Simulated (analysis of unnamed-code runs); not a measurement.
# Polaron hop: electron on Fe in NbFeO₄

In NbFeO₄ (C2/m) one electron was added, which traps itself on an Fe atom with the lattice distorted round it. The picture follows the energy (PBEsol+U, 48 atoms) while all atoms move in a straight line from the structure with the electron on one atom to that with it on another, 3.8 Å away, keeping the lowest state found at each point.

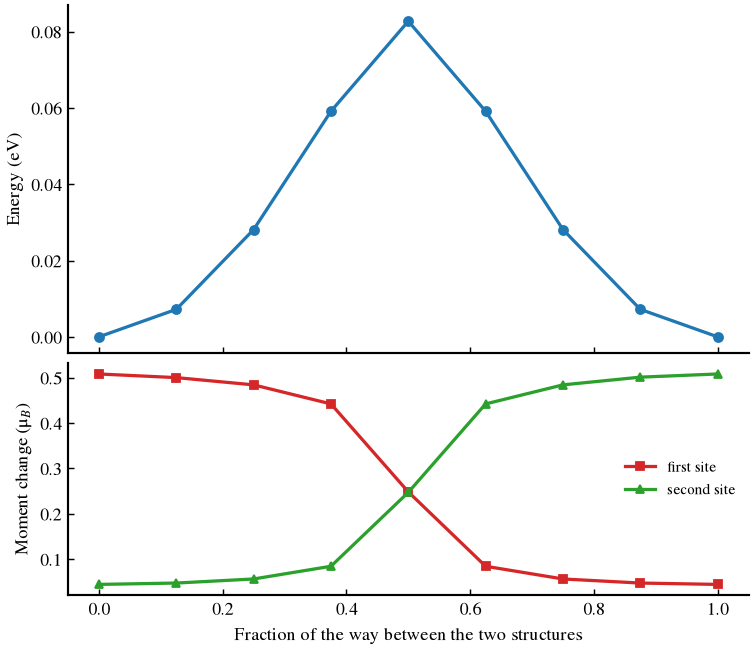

The energy rises to 0.08 eV halfway, and both ends are alike. At the start the electron sits on the first Fe atom, whose moment differs from that in the host by 0.51 μB; at the end it sits on the second. At the top both atoms share it (0.25 and 0.25 μB). The straight line between the structures isn't the lowest path, and only a few of its points were run, so this is a rough figure for the barrier. Both the trapping and the barrier depend on the U that was chosen. Whether NbFeO₄ takes this structure at room conditions isn't tested here.

Values given without a source come from calculations.

Wall times in the study that this comes from, which may hold more runs than are used here (PBEsol+U, spin-polarised, NbFeO4, cutoff 420 eV), all on 8 threads of Arm Neoverse V1, shared host:

| run | atoms | charge | k-mesh | runs | wall time |
| --- | --- | --- | --- | --- | --- |
| cell relaxation | 12 | 0 | 8×8×5 | 1 | 5.7 min |
| relaxation of atoms | 48 | 0 | 1×1×1 | 1 | 25 s |
| relaxation of atoms | 48 | -1 | 1×1×1 | 2 | 45 s each |
| SCF, from a saved state | 48 | -1 | 1×1×1 | 10 | 12 to 17 s each |
| SCF | 48 | -1 | 1×1×1 | 1 | 11 s |

Each time is that of one step. Some steps read the files of earlier runs, which need not all be listed here.
